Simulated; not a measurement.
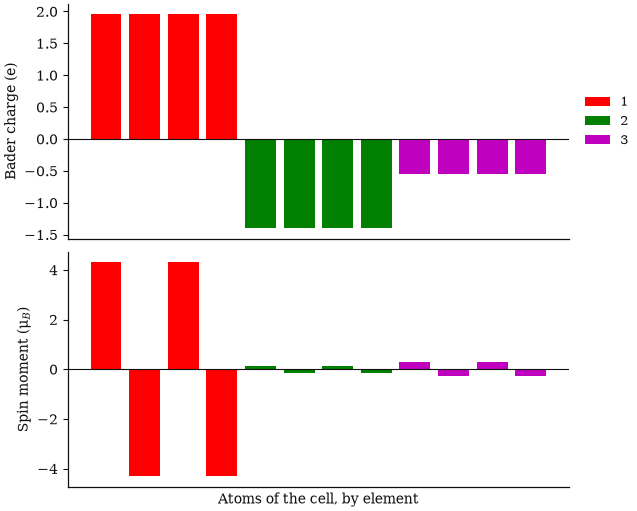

Bader charges of the atoms (positive: electrons lost), with their spin moments below.

System: FeClO, space group Pmmn, 12 atoms in the cell, a database entry, rescaled.

Level of theory: DFT with r2SCAN, PAW plane waves, Ueff = 3.82 eV on Fe d; Ueff = 5.26 eV on O p, spin-polarised, 3×3×6 k mesh, Fermi-Dirac smearing of 0.1 eV.

Q: Which number is which element?

A: 1 is Fe; 2 is O; 3 is Cl. The Bader charges are Fe +1.95 e, Cl −0.55 e and O −1.40 e.

Timing: the run behind this (12 atoms in its input) took 6.2 min on 2 threads (processor not recorded). The program was a development build.
